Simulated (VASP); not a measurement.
**Lattice of MnAu2 across functionals and dispersion corrections**

How much does the cell of MnAu2 depend on the functional? The levels: LDA, PBEsol, r2SCAN, r2SCAN + rVV10, AM05 and optB88-vdW. The start is a computed cell from the Materials Project.

Program: VASP 6.6.1. Level of theory: LDA, spin-polarised from a ferromagnetic start (one magnetic atom a cell); plane waves and PAW (Mn_pv, Au), in the first sound run; inputs show where later runs differ. Results are calculated unless marked as measured.

## Step 1: Set-up

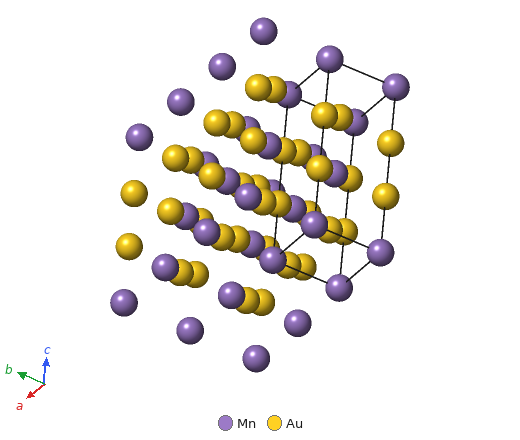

Start, viewed from a free direction; manganese light purple, gold yellow. 3×2×1 cells are drawn. This picture shows the conventional cell, with its axes. Some periodic images of atoms are drawn too.

## Step 2: Magnetic order: ferromagnetic

The properties of a magnet depend on its order, so a few collinear patterns are compared first on the cell as listed, beginning with all moments parallel. LDA, the lowest rung, knows the local density alone.

INCAR

```
SYSTEM = MnAu2
PREC = Accurate
ENCUT = 400
EDIFF = 1E-06
NELM = 100
ISMEAR = -1
SIGMA = 0.05
LREAL = .FALSE.
ALGO = Normal
GGA = CA
NBANDS = 28
ISPIN = 2
MAGMOM = 4 0 0
LASPH = .TRUE.
LMAXMIX = 4
LORBIT = 11
LWAVE = .FALSE.
LCHARG = .FALSE.
KPAR = 8
ISIF = 2
```

POSCAR

```
MnAu2
1.0
   -1.6941179184      1.6941179184      4.3776572986
    1.6941179184     -1.6941179184      4.3776572986
    1.6941179184      1.6941179184     -4.3776572986
Mn Au
1 2
Direct
    0.0000000000      0.0000000000      0.0000000000
    0.6603277800      0.6603277800      0.0000000000
    0.3396722200      0.3396722200      0.0000000000
```

KPOINTS

```
Automatic mesh
0
Gamma
9 9 9
0 0 0
```

Potentials, in the order of the species: Mn_pv and Au (PBE family, release 64).

Started as:

```console
$ mpirun -np 8 vasp_std
```

Output:

```text
[banner, memory and clock lines left out]
running    8 mpi-ranks, on    1 nodes
 distrk:  each k-point on    1 cores,    8 groups
 distr:  one band on    1 cores,    1 groups

 POSCAR found type information on POSCAR MnAu
 POSCAR found :  2 types and       3 ions
|                                                                             |
|           W    W    AA    RRRRR   N    N  II  N    N   GGGG   !!!           |
|           W    W   A  A   R    R  NN   N  II  NN   N  G    G  !!!           |
|           W    W  A    A  R    R  N N  N  II  N N  N  G       !!!           |
|           W WW W  AAAAAA  RRRRR   N  N N  II  N  N N  G  GGG   !            |
|           WW  WW  A    A  R   R   N   NN  II  N   NN  G    G                |
|           W    W  A    A  R    R  N    N  II  N    N   GGGG   !!!           |
|                                                                             |
|     For optimal performance we recommend to set                             |
|       NCORE = 2 up to number-of-cores-per-socket                            |
|     NCORE specifies how many cores store one orbital (NPAR=cpu/NCORE).      |
|     This setting can greatly improve the performance of VASP for DFT.       |
|     The default, NCORE=1 might be grossly inefficient on modern             |
|     multi-core architectures or massively parallel machines. Do your        |
|     Unfortunately you need to use the default for GW and RPA                |
|     calculations (for HF NCORE is supported but not extensively tested      |
|     yet).                                                                   |
|                                                                             |

|                                                                             |
|               ----> ADVICE to this user running VASP <----                  |
|                                                                             |
|     You enforced a specific xc type in the INCAR file but a different       |
|     [... a line on the potential file left out ...]
|     I HOPE YOU KNOW WHAT YOU ARE DOING!                                     |
|                                                                             |

 LDA part: xc-table for (Slater(with rela. corr.)+CA(PZ))
 , standard interpolation
 POSCAR, INCAR and KPOINTS ok, starting setup
 FFT: planning ... GRIDC
 FFT: planning ... GRID_SOFT
 FFT: planning ... GRID
 WAVECAR not read
 entering main loop
       N       E                     dE             d eps       ncg     rms          rms(c)
DAV:   1     0.253135405046E+03    0.25314E+03   -0.15720E+04  8656   0.110E+03
DAV:   2    -0.110272879869E+02   -0.26416E+03   -0.24858E+03  8588   0.315E+02
DAV:   3    -0.206367139344E+02   -0.96094E+01   -0.94775E+01  9344   0.680E+01
DAV:   4    -0.207330930705E+02   -0.96379E-01   -0.96337E-01  9384   0.672E+00
DAV:   5    -0.207348560845E+02   -0.17630E-02   -0.17630E-02  9128   0.913E-01    0.153E+01
DAV:   6    -0.191289675560E+02    0.16059E+01   -0.68735E+00  8920   0.281E+01    0.107E+01
DAV:   7    -0.189452087018E+02    0.18376E+00   -0.21495E+00  9056   0.291E+01    0.848E+00
DAV:   8    -0.187121764413E+02    0.23303E+00   -0.42351E-01  9016   0.744E+00    0.368E+00
DAV:   9    -0.186976550827E+02    0.14521E-01   -0.52925E-02  9976   0.261E+00    0.166E+00
DAV:  10    -0.187013987188E+02   -0.37436E-02   -0.12910E-02  9008   0.119E+00    0.379E-01
DAV:  11    -0.187018861236E+02   -0.48740E-03   -0.20213E-03  9268   0.557E-01    0.952E-02
DAV:  12    -0.187019340405E+02   -0.47917E-04   -0.23519E-04  9016   0.114E-01    0.407E-02
DAV:  13    -0.187019310884E+02    0.29521E-05   -0.11909E-05  9296   0.234E-02    0.165E-02
DAV:  14    -0.187019302176E+02    0.87083E-06   -0.16836E-06  7148   0.129E-02
   1 F= -.18701930E+02 E0= -.18697407E+02  d E =-.904661E-02  mag=     3.9831
```

The job ended after 22 s (8 MPI ranks of Intel Xeon 6975P-C (Granite Rapids), shared host; peak memory 2.2 GiB).

Lines that name or quote the potential files are left out of all logs, and their timing lines are given in words.

Parts of OUTCAR (step 2):

```text
ion  position               nearest neighbor table
   1  0.000  0.000  0.000-   2 2.78   2 2.78   2 2.78   3 2.78   3 2.78   3 2.78   2 2.78   3 2.78
                             2 2.97   3 2.97
   2  0.660  0.660  0.000-   1 2.78   1 2.78   1 2.78   1 2.78   3 2.81   3 2.86   3 2.86   3 2.86
                             3 2.86   1 2.97
   3  0.340  0.340  0.000-   1 2.78   1 2.78   1 2.78   1 2.78   2 2.81   2 2.86   2 2.86   2 2.86
                             2 2.86   1 2.97

  LATTYP: Found a body centered tetragonal cell.
 ALAT       =     3.3882358368
 C/A-ratio  =     2.5840334082

 Subroutine GETGRP returns: Found 16 space group operations
 (whereof 16 operations were pure point group operations)

The static configuration has the point symmetry D_4h.

 Found     75 irreducible k-points:

   k-points           NKPTS =     75   k-points in BZ     NKDIM =     75   number of bands    NBANDS=     28

   dimension x,y,z NGX =    36 NGY =   36 NGZ =   36
   dimension x,y,z NGXF=    72 NGYF=   72 NGZF=   72

   ENCUT  =  400.0 eV  29.40 Ry    5.42 a.u.   8.14  8.14  8.14*2*pi/ulx,y,z

   NELECT =      35.0000    total number of electrons

 k-points in reciprocal lattice and weights: Automatic mesh
   0.00000000  0.00000000  0.00000000       0.001
   0.11111111 -0.00000000  0.00000000       0.011
   0.22222222  0.00000000  0.00000000       0.011
   0.33333333  0.00000000  0.00000000       0.011
   0.44444444  0.00000000  0.00000000       0.011
   0.11111111  0.11111111  0.00000000       0.011
   0.22222222  0.11111111  0.00000000       0.022
   0.33333333  0.11111111  0.00000000       0.022
   0.44444444  0.11111111  0.00000000       0.022
[...]
-0.44444444  0.44444444  0.44444444       0.005
  -0.44444444 -0.44444444  0.44444444       0.003

 average (electrostatic) potential at core
       1 -65.7633       2 -65.2707       3 -65.2707

 E-fermi :   8.3078

 spin component 1
 k-point     1 :       0.0000    0.0000    0.0000
  band No.  band energies     occupation
    ...
     15       5.5623      1.00000
     16       6.0546      1.00000
     17       6.0546      1.00000
     18       6.4479      1.00000
     19       6.8060      1.00000
     20      10.5620      0.00000
     21      10.7532      0.00000
     22      17.4136      0.00000
     23      17.4136      0.00000
     24      17.6521      0.00000
    ...

 k-point     2 :       0.1111   -0.0000    0.0000
  band No.  band energies     occupation
    ...
     15       5.6168      1.00000
     16       6.0336      1.00000
     17       6.4120      1.00000
     18       6.4235      1.00000
     19       6.9315      1.00000
     20      10.0700      0.00000
     21      11.7108      0.00000
     22      14.9898      0.00000
     23      16.2221      0.00000
     24      16.9774      0.00000
    ...

 k-point     3 :       0.2222    0.0000    0.0000
  band No.  band energies     occupation
    ...
     15       5.7420      1.00000
     16       6.0254      1.00000
     17       6.3783      1.00000
     18       6.7964      1.00000
     19       7.1359      1.00000
     20       9.6268      0.00000
     21      12.0860      0.00000
     22      13.1913      0.00000
     23      14.6532      0.00000
     24      17.0005      0.00000
    ...

 k-point     4 :       0.3333    0.0000    0.0000
  band No.  band energies     occupation
    ...
     15       5.8202      1.00000
     16       6.2486      1.00000
     17       6.3484      1.00000
     18       7.0496      1.00000
     19       7.0977      1.00000
     20       8.8662      0.00001
     21       9.6103      0.00000
     22      13.0894      0.00000
     23      15.6477      0.00000
     24      17.7332      0.00000
    ...

 k-point     5 :       0.4444    0.0000    0.0000
  band No.  band energies     occupation
    ...
     17       6.6884      1.00000
     18       6.8413      1.00000
     19       7.1924      1.00000
     20       7.4449      1.00000
     21       8.2545      0.74383
     22      12.6435      0.00000
     23      17.8875      0.00000
     24      19.0560      0.00000
     25      20.2706      0.00000
     26      20.3560      0.00000
    ...

 k-point     6 :       0.1111    0.1111    0.0000
  band No.  band energies     occupation
    ...
     15       5.6102      1.00000
     16       6.1357      1.00000
     17       6.3982      1.00000
     18       6.5056      1.00000
     19       7.0027      1.00000
     20       9.5195      0.00000
     21      12.8447      0.00000
     22      14.2872      0.00000
     23      15.1957      0.00000
     24      16.3625      0.00000
    ...

  Total       -3.3599846     -3.3599846     -3.7235699      0.0000000      0.0000000      0.0000000
  in kB     -107.1171099   -107.1171099   -118.7082964      0.0000000      0.0000000      0.0000000
  external PRESSURE =    -110.9808388 kB  Pullay stress =       0.0000000 kB

  energy-cutoff  :      400.00
  volume of cell :       50.26
      direct lattice vectors                 reciprocal lattice vectors
    -1.694117918  1.694117918  4.377657299     0.000000000  0.295138842  0.114216341
     1.694117918 -1.694117918  4.377657299     0.295138842  0.000000000  0.114216341
     1.694117918  1.694117918 -4.377657299     0.295138842  0.295138842  0.000000000

 POSITION                                       TOTAL-FORCE (eV/Angst)
 -----------------------------------------------------------------------------------
      0.00000      0.00000      0.00000         0.000000      0.000000      0.000000
      0.00000      0.00000      5.78138         0.000000      0.000000     -0.015249
      0.00000      0.00000      2.97394        -0.000000     -0.000000      0.015249
 -----------------------------------------------------------------------------------
    total drift:                                0.000000      0.000000     -0.000000

  FREE ENERGIE OF THE ION-ELECTRON SYSTEM (eV)
  ---------------------------------------------------
  free  energy   TOTEN  =       -18.7019302176 eV

  energy  without entropy=      -18.6928836027  energy(sigma->0) =      -18.69740691

 total charge
# of ion       s       p       d       tot
------------------------------------------
    1        0.265   6.206   4.970  11.441
    2        0.618   0.384   8.675   9.677
    3        0.618   0.384   8.675   9.677
--------------------------------------------------
tot          1.500   6.973  22.320  30.794

 magnetization (x)
# of ion       s       p       d       tot
------------------------------------------
    1        0.020   0.012   3.722   3.754
    2       -0.030  -0.018   0.097   0.049
    3       -0.030  -0.018   0.097   0.049
--------------------------------------------------
tot         -0.041  -0.025   3.917   3.852

[... 6 further parts left out ...]
```

The PAW data sets were made with PBE, though LDA sets exist; this is a small mismatch. At this level the cell is under a tension of 11.1 GPa, so at these settings it is away from equilibrium.

This step gave:

```
SCF cycles                                        : 14
electrons                                         : 35
bands                                             : 28
irreducible k-points                              : 75
symmetry operations                               : 16
free energy (TOTEN)                               : -18.70 eV
energy at zero smearing                           : -18.70 eV
Fermi energy                                      : 8.308 eV
pressure                                          : -11.10 GPa
moment of the cell, from the last line of the log : 3.983 μB
metallic                                          : yes
```

Spin moment in the PAW sphere by atom:

| atom | spin moment in the PAW sphere (μB) |
| --- | --- |
| Mn1 | 3.75 |
| Au2 | 0.05 |
| Au3 | 0.05 |

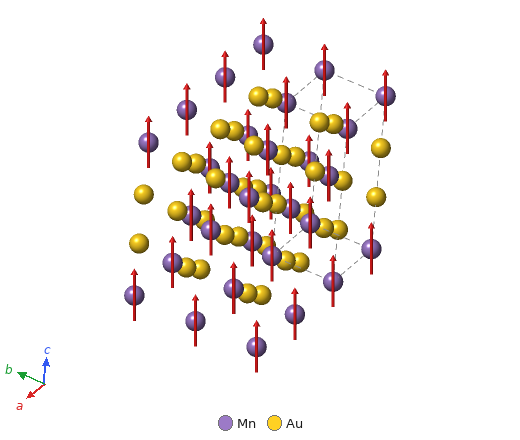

Spin moment in the PAW sphere as arrows, the longest 3.75 μB. Up and down stand for the sign. Arrows give size and sign along the axis of quantisation, drawn up and down the page. 3×2×1 conventional cells are drawn. Some periodic images of atoms are drawn too.

The run ends ferromagnetic with a largest moment of 3.75 μB, and the mesh shows no gap.

[end of part 1 of 5]

[Lines on the potential files, build, host, timing and source positions are cut from VASP's logs without a mark.]

[Logs are printed without paths, hosts, clocks, repeated set-up lines and the standing remarks that a program may print on its own settings, such as how far it seeks lower states.]

[Hosts, paths, dates, database ids (printed as entryN), source tags and the programs' standing remarks are cut or masked in the printed files.]

[A measured line is paired with the nearest computed mode of its activity, which favours agreement.]

[In band tables of VASP the shares of atoms and orbitals are scaled to a sum of 1 inside the atoms' spheres.]
